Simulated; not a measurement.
**Run report: Y2H2C, geometry relaxation**

The run: geometry relaxation of Y2H2C (5 atoms in the cell). Method and program: DFT PBEsol, scalar-relativistic, plane waves, PAW, no spin polarisation.

The structure derives from an entry of the Crystallography Open Database.

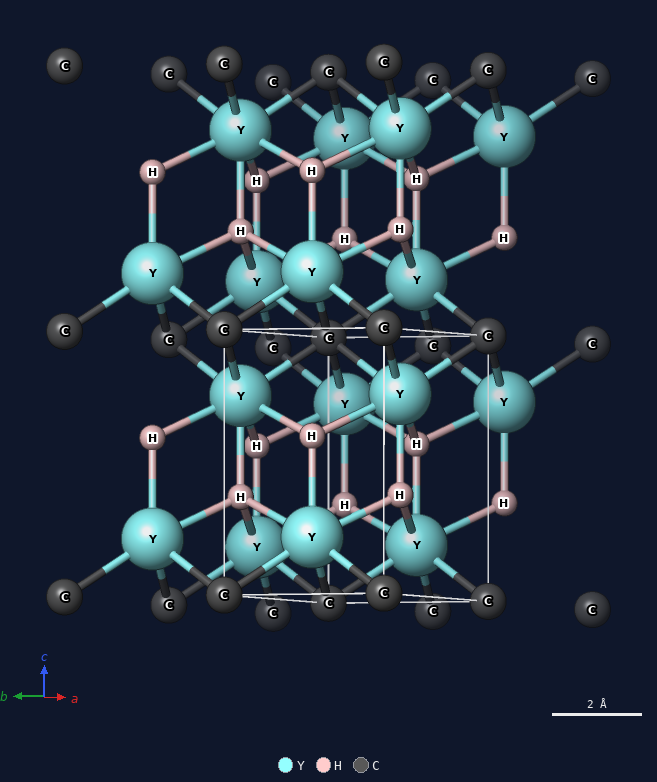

*The starting structure (ball-and-stick view of the cell of the calculation, repeated 2 × 2 × 2, seen at an oblique angle). An atom can appear more than once, as a periodic image.*

## Input file
```yaml
crystal:
  lattice:
    - [3.6555983261, 0.0, 0.0]
    - [-1.8277991631, 3.1658410165, 0.0]
    - [0.0, 0.0, 5.9972990057]
  atoms:
    - { symbol: "Y", position: [0.3333333333, 0.6666666667, 0.2265] }
    - { symbol: "Y", position: [0.6666666667, 0.3333333333, 0.7735] }
    - { symbol: H, position: [0.3333333333, 0.6666666667, 0.607] }
    - { symbol: H, position: [0.6666666667, 0.3333333333, 0.393] }
    - { symbol: C, position: [0.0, 0.0, 0.0] }
basis:
  ecutwfc: 420
  ecutrho_ratio: 4
kpoints:
  mp_grid: { grid: [10, 10, 6] }
hamiltonian:
  xc: pbesol
scf:
  occupations: { method: gaussian, width: 0.05 }
output:
  forces: true
  stress: true
  eigenvalues: true
relax:
  f_tol: 0.02
  max_steps: 40
  cell: { stress_tol: 0.2, fix: [volume] }
```

Machine: 8 threads of Arm Neoverse V2, 24 GiB of memory available, shared host.

Launched with:
```bash
dft run input.yaml --threads 8 --pin off --max-ram 15360MiB --backend cpu --events-out ev --progress --plain --runs-dir out
```

## The program's output
```
Engine: dft, aarch64-unknown-linux-gnu
Pseudopotentials: kind: paw
Pseudopotential: Y, paw, valence charge 11, recommended cutoff 420 eV (normal), Y.paw
Pseudopotential: H, paw, valence charge 1, recommended cutoff 420 eV (normal), H.paw
Pseudopotential: C, paw, valence charge 4, recommended cutoff 420 eV (normal), C.paw
Functional definition: PBEsol
  exchange = pbesol_x
  correlation = pbesol_c
Crystal: 5 atoms, lattice volume = 69.407 Å³
Basis set: ecut = 420 eV, 1341 PW (Γ), exchange–correlation on 50×50×90 points (8 copies of the dense FFT grid, shifted against one another)
Bands: 19, of which v1, the nominal top of the filled ones, is band 14 counted from 1 (13 counted from 0)
Symmetry: 12 space group operations
Space group: P-3m1 (ITA 164), of the structure as read, at distance tolerance 4.1e-5 Å
k-points: 72 of 600
Non-local potential: Y, projectors of the file, l = 0: 3, l = 1: 2, l = 2: 2, l = 3: 1
Non-local potential: H, projectors of the file, l = 0: 2, l = 1: 1
Non-local potential: C, projectors of the file, l = 0: 2, l = 1: 2, l = 2: 1
PAW form: soft (Blöchl's): semilocal exchange-correlation on the pseudo side does not see the compensation charge
PAW frozen core: Y, regenerated for the run's functional, and the local potential with it (the file was generated under x = pbe(κ = 0.804, μ = 0.2195149727645171), c = pbe(β = 0.06672455060314922))
PAW frozen core: C, regenerated for the run's functional, and the local potential with it (the file was generated under x = pbe(κ = 0.804, μ = 0.2195149727645171), c = pbe(β = 0.06672455060314922))
PAW one-centre angular grid: Y, 590 points (default); XC on 64 Gauss nodes
PAW one-centre angular grid: H, 110 points (default); XC on 64 Gauss nodes
PAW one-centre angular grid: C, 110 points (default); XC on 64 Gauss nodes
Initial density: superposition of atomic densities (neutral atoms: chi_scale 0, normalization atom), corrected by the library's trained network
Initial wavefunctions: pseudopotential atomic-orbital guess
Functional: x = pbesol(κ = 0.804, μ = 0.12345679012345678), c = pbesol(β = 0.046)
SCF iter   1: F=—  HF=-7871.034150 eV  |F-HF|=—  |Δ(HF+E_count)|=         —  Δρ=7.82e-3  dr2=4.83e-2  ethr=1.77e-3  ⟨swp⟩=5.3  Hψ=6127  notcnv=0
preconditioner: auto → Kerker (q_TF=auto, 2.345 Å⁻¹)  [metal: Δε(μ)=0.042 eV  Ē_g=15.620 eV  σ=0.050 eV  W_gap=0.45  n_scr=22 (ndim 8)  ℏωp=21.8 eV  f_vac=0.000  D(μ)=0.89/eV (n_scr^D=2)]
SCF iter   2: F=—  HF=-7871.022081 eV  |F-HF|=—  |Δ(HF+E_count)|=   1.21e-2  Δρ=2.59e-3  dr2=3.45e-3  ethr=1.72e-4  ⟨swp⟩=1.8  Hψ=2176  notcnv=0  defer=19
SCF iter   3: F=—  HF=-7871.021470 eV  |F-HF|=—  |Δ(HF+E_count)|=   6.10e-4  Δρ=1.06e-3  dr2=6.98e-4  ethr=1.23e-5  ⟨swp⟩=2.0  Hψ=1460  notcnv=0  defer=19
SCF iter   4: F=—  HF=-7871.021334 eV  |F-HF|=—  |Δ(HF+E_count)|=   1.36e-4  Δρ=1.55e-4  dr2=2.53e-5  ethr=2.49e-6  ⟨swp⟩=2.0  Hψ=1513  notcnv=0  defer=20
SCF iter   5: F=—  HF=-7871.021331 eV  |F-HF|=—  |Δ(HF+E_count)|=   2.99e-6  Δρ=3.53e-5  dr2=1.46e-6  ethr=9.04e-8  ⟨swp⟩=2.0  Hψ=1599  notcnv=0  defer=20
SCF iter   6: F=—  HF=-7871.021331 eV  |F-HF|=—  |Δ(HF+E_count)|=   1.74e-7  Δρ=1.31e-5  dr2=2.91e-7  ethr=5.23e-9  ⟨swp⟩=2.0  Hψ=1734  notcnv=0  defer=20
SCF iter   7: F=-7871.021331 eV  HF=-7871.021331 eV  |F-HF|=1.54e-9  |Δ(HF+E_count)|=   2.84e-8  Δρ=2.28e-6  dr2=5.35e-9  ethr=3.57e-10  ⟨swp⟩=7.5  Hψ=5338  notcnv=0
SCF 1 converged in 7 iterations: F = -7871.021331 eV  dr2 = 5.35e-9
  greatest PAW one-centre occupation: 0.993 electrons in one spin orbital (limit 2), on the Y atom at site 1 (counted from 0), in its partial waves of l = 0
relax step   1: F+E_penalty+E_count = -7871.02133076 eV  Δ(F+E_penalty+E_count) = +0.000e0 eV  max|allowed force component| = 2.294e-1 eV/Å  Δτ_max = 0.0000 Å  P = -2.655 GPa  Ω = 69.407 Å³  fix = [volume]  reactions: volume -2.655 GPa  (7 SCF iters, dr2 threshold 1.00e-7 eV, accepted)
Basis set: ecut = 420 eV, 1387 PW (Γ), exchange–correlation on 50×50×90 points (8 copies of the dense FFT grid, shifted against one another)
Initial density: handed on by an earlier stage of this run
Initial wavefunctions: those handed on with the density
iter 1 solved again at ethr=4.88e-4 eV; its pass at ethr=3.10e-3 eV (dr2=1.37e-1 eV) is discarded
SCF iter   1: F=—  HF=-7870.965051 eV  |F-HF|=—  |Δ(HF+E_count)|=         —  Δρ=1.04e-2  dr2=1.38e-1  ethr=4.88e-4  ⟨swp⟩=1.0  Hψ=8814  notcnv=0
preconditioner: auto → Kerker (q_TF=auto, 2.345 Å⁻¹)  [metal: Δε(μ)=0.053 eV  Ē_g=6.612 eV  σ=0.050 eV  W_gap=0.47  n_scr=22 (ndim 8)  ℏωp=15.4 eV  f_vac=0.000  D(μ)=0.78/eV (n_scr^D=2)]
SCF iter   2: F=—  HF=-7870.943213 eV  |F-HF|=—  |Δ(HF+E_count)|=   2.18e-2  Δρ=4.34e-3  dr2=2.39e-2  ethr=4.88e-4  ⟨swp⟩=2.0  Hψ=2050  notcnv=0
SCF iter   3: F=—  HF=-7870.938357 eV  |F-HF|=—  |Δ(HF+E_count)|=   4.86e-3  Δρ=1.81e-3  dr2=6.60e-3  ethr=8.55e-5  ⟨swp⟩=1.1  Hψ=1374  notcnv=0
SCF iter   4: F=—  HF=-7870.936451 eV  |F-HF|=—  |Δ(HF+E_count)|=   1.91e-3  Δρ=4.70e-4  dr2=3.43e-4  ethr=2.36e-5  ⟨swp⟩=2.0  Hψ=1603  notcnv=0
SCF iter   5: F=—  HF=-7870.936375 eV  |F-HF|=—  |Δ(HF+E_count)|=   7.58e-5  Δρ=1.14e-4  dr2=2.07e-5  ethr=1.22e-6  ⟨swp⟩=1.8  Hψ=2058  notcnv=0
SCF iter   6: F=—  HF=-7870.936373 eV  |F-HF|=—  |Δ(HF+E_count)|=   1.86e-6  Δρ=3.15e-5  dr2=9.76e-7  ethr=7.41e-8  ⟨swp⟩=2.5  Hψ=1932  notcnv=0
SCF iter   7: F=-7870.936373 eV  HF=-7870.936373 eV  |F-HF|=2.35e-8  |Δ(HF+E_count)|=   2.53e-7  Δρ=1.10e-5  dr2=1.90e-7  ethr=1.79e-9  ⟨swp⟩=6.5  Hψ=5801  notcnv=0
SCF 2 converged in 7 iterations: F = -7870.936373 eV  dr2 = 1.90e-7
relax step   2: F+E_penalty+E_count = -7870.93637347 eV  Δ(F+E_penalty+E_count) = +8.496e-2 eV  max|allowed force component| = 1.286e0 eV/Å  Δτ_max = 0.0733 Å  P = -0.456 GPa  Ω = 69.407 Å³  energy of the carried Pulay correction = -3.338e-17 eV  fix = [volume]  (7 SCF iters, dr2 threshold 5.00e-7 eV, rejected (line search))
Basis set: ecut = 420 eV, 1353 PW (Γ), exchange–correlation on 50×50×90 points (8 copies of the dense FFT grid, shifted against one another)
iter 1 solved again at ethr=3.80e-4 eV; its pass at ethr=3.10e-3 eV (dr2=1.06e-1 eV) is discarded
SCF iter   1: F=—  HF=-7871.045722 eV  |F-HF|=—  |Δ(HF+E_count)|=         —  Δρ=8.68e-3  dr2=1.07e-1  ethr=3.80e-4  ⟨swp⟩=1.0  Hψ=8768  notcnv=0
preconditioner: auto → Kerker (q_TF=auto, 2.345 Å⁻¹)  [metal: Δε(μ)=0.032 eV  Ē_g=15.605 eV  σ=0.050 eV  W_gap=0.35  n_scr=22 (ndim 8)  ℏωp=21.8 eV  f_vac=0.000  D(μ)=0.89/eV (n_scr^D=2)]
SCF iter   2: F=—  HF=-7871.029797 eV  |F-HF|=—  |Δ(HF+E_count)|=   1.59e-2  Δρ=3.17e-3  dr2=1.26e-2  ethr=3.80e-4  ⟨swp⟩=2.0  Hψ=2082  notcnv=0
SCF iter   3: F=—  HF=-7871.027509 eV  |F-HF|=—  |Δ(HF+E_count)|=   2.29e-3  Δρ=1.48e-3  dr2=4.04e-3  ethr=4.49e-5  ⟨swp⟩=1.0  Hψ=1369  notcnv=0
SCF iter   4: F=—  HF=-7871.026372 eV  |F-HF|=—  |Δ(HF+E_count)|=   1.14e-3  Δρ=3.44e-4  dr2=2.10e-4  ethr=1.44e-5  ⟨swp⟩=2.0  Hψ=1597  notcnv=0
SCF iter   5: F=—  HF=-7871.026317 eV  |F-HF|=—  |Δ(HF+E_count)|=   5.50e-5  Δρ=9.96e-5  dr2=1.34e-5  ethr=7.50e-7  ⟨swp⟩=1.9  Hψ=1789  notcnv=0
SCF iter   6: F=—  HF=-7871.026315 eV  |F-HF|=—  |Δ(HF+E_count)|=   1.94e-6  Δρ=2.79e-5  dr2=8.07e-7  ethr=4.78e-8  ⟨swp⟩=2.2  Hψ=1911  notcnv=0
SCF iter   7: F=—  HF=-7871.026315 eV  |F-HF|=—  |Δ(HF+E_count)|=   4.50e-7  Δρ=8.68e-6  dr2=1.13e-7  ethr=2.88e-9  ⟨swp⟩=2.5  Hψ=1925  notcnv=0
SCF iter   8: F=—  HF=-7871.026315 eV  |F-HF|=—  |Δ(HF+E_count)|=   1.70e-8  Δρ=2.41e-6  dr2=7.56e-9  ethr=4.04e-10  ⟨swp⟩=2.3  Hψ=1748  notcnv=0
SCF iter   9: F=-7871.026315 eV  HF=-7871.026315 eV  |F-HF|=1.91e-11  |Δ(HF+E_count)|=   1.50e-9  Δρ=6.26e-7  dr2=4.08e-10  ethr=2.86e-12  ⟨swp⟩=4.8  Hψ=4854  notcnv=0
the search or the solves at the SCF's close seem to have found levels that the self-consistency loop had missed (the run counts 1). By its estimate they hold under 1e-12 electrons; where the run keeps them, the occupations were computed again with them
SCF 3 converged in 9 iterations: F = -7871.026315 eV  dr2 = 4.08e-10
relax step   3: F+E_penalty+E_count = -7871.02631468 eV  Δ(F+E_penalty+E_count) = -4.984e-3 eV  max|allowed force component| = 1.137e-2 eV/Å  Δτ_max = 0.0291 Å  P = -2.346 GPa  Ω = 69.407 Å³  energy of the carried Pulay correction = +2.103e-15 eV  fix = [volume]  reactions: volume -2.346 GPa  (9 SCF iters, accepted)
Initial wavefunctions: pseudopotential atomic-orbital guess (no wavefunctions were taken with the density)
iter 1 solved again at ethr=2.84e-7 eV; its pass at ethr=3.10e-3 eV (dr2=7.96e-5 eV) is discarded
SCF iter   1: F=—  HF=-7871.026317 eV  |F-HF|=—  |Δ(HF+E_count)|=         —  Δρ=1.22e-5  dr2=2.99e-9  ethr=2.84e-7  ⟨swp⟩=3.5  Hψ=9627  notcnv=0
eigensolver tolerance schedule: the retry pair's looser diagonalisation over-reported the residual by 26612.61 of it (diagonalisation noise at an unbounded share of the residual, at the tolerance the schedule requests for it); recorded, not acted on — ethr = c·dr2/N_el stays at c = 1.0e-1
preconditioner: auto → Resta (q_TF=auto, 2.345 Å⁻¹)  ε∞=3.0  [insulator: Δε(μ)=0.064 eV  Ē_g=15.633 eV  σ=0.050 eV  W_gap=0.52  n_scr=22 (ndim 8)  ℏωp=21.8 eV  f_vac=0.000  D(μ)=0.79/eV (n_scr^D=2)  ε∞_Penn≈3.0]
SCF iter   2: F=—  HF=-7871.026316 eV  |F-HF|=—  |Δ(HF+E_count)|=   1.33e-6  Δρ=6.16e-6  dr2=8.75e-10  ethr=1.07e-11  ⟨swp⟩=2.6  Hψ=2742  notcnv=0
SCF iter   3: F=-7871.026316 eV  HF=-7871.026316 eV  |F-HF|=7.28e-11  |Δ(HF+E_count)|=   5.70e-8  Δρ=9.74e-7  dr2=7.47e-10  ethr=2.86e-12  ⟨swp⟩=5.6  Hψ=5202  notcnv=0
SCF 4 converged in 3 iterations: F = -7871.026316 eV  dr2 = 7.47e-10
relax step   4: F+E_penalty+E_count = -7871.02631560 eV  Δ(F+E_penalty+E_count) = -9.222e-7 eV  max|allowed force component| = 1.137e-2 eV/Å  Δτ_max = 0.0000 Å  P = -2.346 GPa  Ω = 69.407 Å³  fix = [volume]  reactions: volume -2.346 GPa  stress off target by 6.92e-2 GPa on what of the cell is left free  SCF on the basis re-selected at this cell (its energy is not comparable with the rows above)  (3 SCF iters)
```

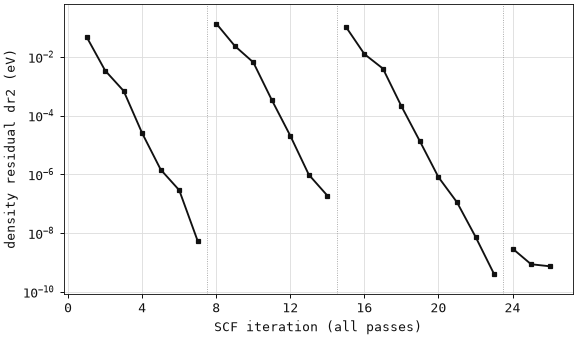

*Convergence of the self-consistent field: density residual dr2 against the SCF iteration. The dotted lines part the SCF passes of the relaxation: geometry steps, rejected trials and re-solves on a re-selected basis.*

The passes take 7, 7, 9 and 3 iterations.

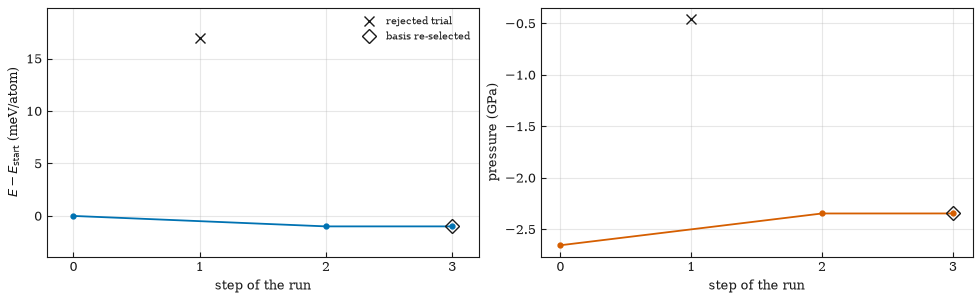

*Progress of the relaxation, step by step (the first geometry is step 0 here and step 1 in the log).*

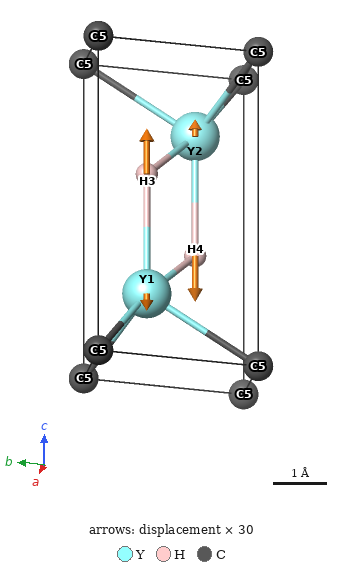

*The starting structure with the displacements as orange arrows, magnified 30 times (ball-and-stick view of the cell of the calculation, seen at an oblique angle).*

Over 2 geometry steps the energy falls by 1.0 meV per atom. The largest force component goes from 0.23 to 0.011 eV/Å. Pressure: −2.65 GPa at the start and −2.35 GPa at the end. The line search rejected the trial step at point 1 (counted from 0) and went back. The largest moves relative to the cell, 0.029 Å, are those of H3 and H4. Largest moves by element: H 0.029 Å, Y 0.011 Å. C stays in place. The drawn cell changes at constant volume: a = b 3.656 → 3.657 Å (0.0 %), c 5.997 → 5.992 Å (−0.1 %). Among the contacts that change: Y1–H3 2.282 → 2.320 Å, Y1–H4 2.335 → 2.328 Å, Y1–C5 2.510 → 2.504 Å. The space group stays P-3m1 (No. 164). A last SCF at the same geometry on a re-selected plane-wave basis shifts the energy by next to nothing (0.0 meV per atom). (Atoms are counted from 1 in the order of the input.)

```
basis re-selected at this cell: Δ(F+E_penalty+E_count) = -9.222e-7 eV, ΔP = +0.000 GPa vs the last step (what re-selecting the basis moved, of the pressure what is left beyond the Pulay correction that the steps carried, after the strain that the cell walked since its last selection, with what the two solves' SCF thresholds leave and, on support functions, any second-order correction that the steps lacked; it is no measure of the basis error at this ecutwfc). This SCF's stress stands 6.92e-2 GPa from its target on what of the cell is left free (relax.cell.stress_tol is 2.00e-1 GPa) and its largest allowed force component is 1.14e-2 eV/Å (relax.f_tol is 2.00e-2 eV/Å): within both
SCF converged after 3 iterations
Free energy (F): -7871.026316 eV
Harris-Foulkes:  -7871.026316 eV  (|F-HF|=7.28e-11)
Internal energy: -7871.025324 eV  (E = F + TS)
E sigma→0 (E₀):  -7871.025820 eV
Entropy (-TS):   -0.000992 eV (-0.198 meV/atom)
Fermi energy:    9.246896 eV
--- Per-component energies (eV) ---
  E_band       = -199.634454
  E_kinetic    = 724.888265
  E_local      = -1295.195047  (includes V_loc(G=0)·N_el)
  E_nonlocal   = 131.442387
  E_hartree    = 418.258848
  E_xc         = -410.687443
  E_vxc        = -481.216488  (∫ρ·V_xc dr)
  E_paw        = -5642.271322  (= ΣΔE_a)
  E_vpaw       = -116.069190  (= ΣTr[D̂ρ^β])
  E_aug_tail   = -0.002272  (compensation charges beyond the density's cutoff)
  E_ewald      = -1797.777385
  E_core_change = 0.318646  (= ΣΔE_core)
  E_smearing   = -0.000992  (= −TS)
  E_closure    = 0.000000  (closes the sum)
  Σ components = -7871.026316   (vs F -7871.026316, Δ=0.00e0)
--- Forces (eV/Å), atoms counted from 1 ---
  atom   1  Y     -0.00000000    -0.00000000     0.00691997
  atom   2  Y      0.00000000     0.00000000    -0.00691997
  atom   3  H     -0.00000000     0.00000000    -0.01137040
  atom   4  H      0.00000000    -0.00000000     0.01137040
  atom   5  C      0.00000000    -0.00000000     0.00000000
  max |Σ_I F_I| component: 1.85e-17 eV/Å
--- Stress (GPa, compression-positive) ---
       -2.380537      -0.000000      -0.000000
       -0.000000      -2.380537       0.000000
       -0.000000      -0.000000      -2.276762
  P = ⅓ Tr σ = -2.3459 GPa (-23.459 kbar)
--- Band table (eV; the first three rows and the last of 72) ---
  k-point 0: bands = ["-32.0309", "-31.9557", "-12.4849", "-11.9134", "-11.9134", "-11.8352", "-11.8350", "-11.8350", "0.4705", "4.3972", "5.1498", "8.5787", "8.5787", "10.0942", "11.8122", "12.1458", "12.1458", "12.7946", "12.7946"]
  k-point 1: bands = ["-32.0281", "-31.9585", "-12.4530", "-11.9101", "-11.9101", "-11.8725", "-11.8383", "-11.8383", "0.5472", "4.0242", "5.6017", "8.5563", "8.5563", "9.5027", "12.0231", "12.0231", "12.3581", "12.9770", "12.9770"]
  k-point 2: bands = ["-32.0216", "-31.9651", "-12.3724", "-11.9638", "-11.9024", "-11.9024", "-11.8460", "-11.8460", "0.7180", "3.5573", "6.3450", "8.5137", "8.5137", "8.5283", "11.8246", "11.8246", "13.1205", "13.4720", "13.4720"]
  k-point 71: bands = ["-31.9531", "-31.9470", "-12.3538", "-12.3311", "-12.2428", "-12.0929", "-11.9298", "-11.9114", "1.4913", "5.3699", "5.8013", "7.5750", "7.9875", "8.3744", "10.3723", "11.9696", "12.1307", "13.2693", "15.1103"]
--- Relaxed structure (3 steps of the walk, 2 accepted, 1 SCFs on fresh bases) ---
  F+E_penalty+E_count = -7871.02631560 eV   max|allowed force component| = 1.137e-2 eV/Å   (the final SCF, on the basis selected at the relaxed cell)
  cell:  # Å, volume = 69.4070 Å³
    - [3.6570988485808202, 2.8879378047188794e-11, 2.0317229858134665e-20]
    - [-1.8285494243154201, 3.1671405070073706, 7.436622262334419e-21]
    - [3.3332027086942293e-20, 3.333202708695616e-20, 5.992378583284022]
  atoms:
    - { symbol: Y, position: [0.3333333333333333, 0.6666666666666666, 0.22467670095069542] }
    - { symbol: Y, position: [0.6666666666666666, 0.3333333333333333, 0.7753232990493045] }
    - { symbol: H, position: [0.3333333333333333, 0.6666666666666666, 0.6118569855665501] }
    - { symbol: H, position: [0.6666666666666666, 0.3333333333333333, 0.3881430144334498] }
    - { symbol: C, position: [-2.77005827336572e-36, -2.0278233960099214e-36, -1.070442956935991e-36] }
```

## Trajectory as extended XYZ (Å, eV, eV/Å), 4 frames, from step=1 to step=4
```
5
Lattice="3.6556 0.0000 0.0000 -1.8278 3.1658 0.0000 0.0000 0.0000 5.9973" Properties=species:S:1:pos:R:3:forces:R:3 step=1 energy=-7871.02133 pressure_GPa=-2.65
Y     0.0000    2.1106    1.3584    0.0000   0.0000  -0.2294
Y     1.8278    1.0553    4.6389    0.0000   0.0000   0.2294
H     0.0000    2.1106    3.6404    0.0000   0.0000   0.1012
H     1.8278    1.0553    2.3569    0.0000   0.0000  -0.1012
C     0.0000    0.0000    0.0000    0.0000   0.0000   0.0000
5
Lattice="3.6767 0.0000 0.0000 -1.8383 3.1841 0.0000 0.0000 0.0000 5.9288" Properties=species:S:1:pos:R:3:forces:R:3 step=2 energy=-7870.93637 pressure_GPa=-0.46 accepted=F
Y     0.0000    2.1227    1.2755    0.0000   0.0000   1.2864
Y     1.8383    1.0614    4.6534    0.0000   0.0000  -1.2864
H     0.0000    2.1227    3.6712    0.0000   0.0000  -0.1185
H     1.8383    1.0614    2.2576    0.0000   0.0000   0.1185
C     0.0000    0.0000    0.0000    0.0000   0.0000   0.0000
5
Lattice="3.6571 0.0000 0.0000 -1.8285 3.1671 0.0000 0.0000 0.0000 5.9924" Properties=species:S:1:pos:R:3:forces:R:3 step=3 energy=-7871.02632 pressure_GPa=-2.35
Y     0.0000    2.1114    1.3463    0.0000   0.0000   0.0069
Y     1.8285    1.0557    4.6460    0.0000   0.0000  -0.0069
H     0.0000    2.1114    3.6665    0.0000   0.0000  -0.0114
H     1.8285    1.0557    2.3259    0.0000   0.0000   0.0114
C     0.0000    0.0000    0.0000    0.0000   0.0000   0.0000
5
Lattice="3.6571 0.0000 0.0000 -1.8285 3.1671 0.0000 0.0000 0.0000 5.9924" Properties=species:S:1:pos:R:3:forces:R:3 step=4 energy=-7871.02632 pressure_GPa=-2.35
Y     0.0000    2.1114    1.3463    0.0000   0.0000   0.0069
Y     1.8285    1.0557    4.6460    0.0000   0.0000  -0.0069
H     0.0000    2.1114    3.6665    0.0000   0.0000  -0.0114
H     1.8285    1.0557    2.3259    0.0000   0.0000   0.0114
C     0.0000    0.0000    0.0000    0.0000   0.0000   0.0000
```

## Summary

```tsv
quantity	value
outcome	converged
space group (tolerance 0.01 Å)	P-3m1 (164)
electrons treated	28
free energy	−7871.0263 eV
Fermi energy	9.247 eV
gap on the k-point mesh	none (metallic)
pressure	−2.35 GPa
final volume	69.41 Å³
largest force (length of the vector) at the end	0.011 eV/Å
final cell	a = 3.657 Å, b = 3.657 Å, c = 5.992 Å, α = 90.00°, β = 90.00°, γ = 120.00°
wall time	3.1 s (CPU time 21 s)
peak memory	0.47 GiB
```
